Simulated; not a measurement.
Related calculations, starting from BaNaBiWO6 (F-43m).

```cif
data_structure
_symmetry_space_group_name_H-M 'P 1'
_symmetry_Int_Tables_number 1
_cell_length_a 6.0565
_cell_length_b 6.0565
_cell_length_c 6.0565
_cell_angle_alpha 60.000
_cell_angle_beta 60.000
_cell_angle_gamma 60.000
_cell_volume 157.09
loop_
_atom_site_label
_atom_site_type_symbol
_atom_site_fract_x
_atom_site_fract_y
_atom_site_fract_z
_atom_site_occupancy
Na1 Na 0.75000 0.75000 0.75000 1
Ba2 Ba 0.25000 0.25000 0.25000 1
Bi3 Bi 0.00000 0.00000 0.00000 1
W4 W 0.50000 0.50000 0.50000 1
O5 O 0.72618 0.27382 0.27382 1
O6 O 0.27382 0.72618 0.72618 1
O7 O 0.72618 0.72618 0.27382 1
O8 O 0.27382 0.27382 0.72618 1
O9 O 0.27382 0.72618 0.27382 1
O10 O 0.72618 0.27382 0.72618 1
```

The cell is the Materials Project's (PBE, PBE+U or r2SCAN) relaxed one; the ions were relaxed with PBE or PBE+U in the database cell. Spin-orbit coupling is left out unless a run names it.

Gaps on one mesh (2×2×2 mesh, 655 empty bands, screening to 150 eV, PAW set soft_1 files) as the start is changed. Program: an electronic-structure code.

```
                         run  exact-exchange fraction  start gap (eV)  G0W0 gap (eV)
                         PBE                        0           1.980          2.785
 PBE with 5 % exact exchange                     0.05           2.318          2.934
PBE with 35 % exact exchange                     0.35           4.451          3.722
PBE with 40 % exact exchange                      0.4           4.822          3.840
PBE with 90 % exact exchange                      0.9           8.757          4.879
```

Q: Fit the last column against the exact-exchange fraction by a straight line and predict the withheld run, PBE with 75 % exact exchange (exact-exchange fraction = 0.75). How good is the prediction?

Least squares: the means are x = 0.34 and y = 3.632 eV; Σ(x − x̄)(y − ȳ) = 1.202 and Σ(x − x̄)² = 0.517, so the slope is 2.325.

G0W0: 2.841 +2.3252 x eV, with an r.m.s. residual of 0.056 eV. It predicts 4.585 eV; the run gave 4.590 eV, a miss of +0.005 eV, 0 % of the range of the series. The miss is well under the scatter of the fit, which is partly luck.

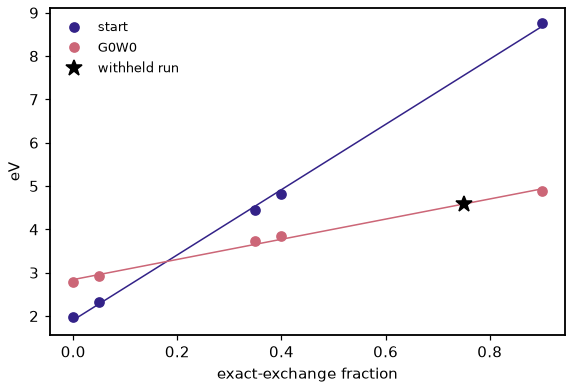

The fit and the withheld run.

The start's gap rises by 7.53 eV per unit and the G0W0 gap by 2.33 eV, 31 % of it: G0W0 removes part of the dependence on its start, not all.

Limits: not at the basis limit; no spin-orbit coupling; coarse k mesh.

Wall times in the study that this comes from, which may hold more runs than are used here (G0W0, BaNaBiWO6, 10 atoms, k-mesh 2×2×2, cutoff 420 eV, 655 empty bands, screening cutoff 150 eV, contour deformation), all on 1 × NVIDIA H100 80GB HBM3 (shared by up to 6 runs) with 2 threads of AMD EPYC 7R13 (Zen 3), shared host:

| level | runs | wall time |
| --- | --- | --- |
| PBE | 1 | 10 s |
| PBE-type hybrid | 5 | 36 to 42 s each |

[Paths, hosts, dates, memory and timing lines, banners, echoed tables and standing remarks are left out of the program output.]

[Logs are printed without paths, hosts, clocks, repeated set-up lines and the standing remarks that a program may print on its own settings, such as how far it seeks lower states.]

[Runs of the session that timed out or met a known fault of the program may be left out.]

[Cells called generated may have been cut or substituted from an entry of the Crystallography Open Database or the Materials Project.]

[Hosts, paths, dates, database ids (printed as entryN), source tags and the programs' standing remarks are cut or masked in the printed files.]
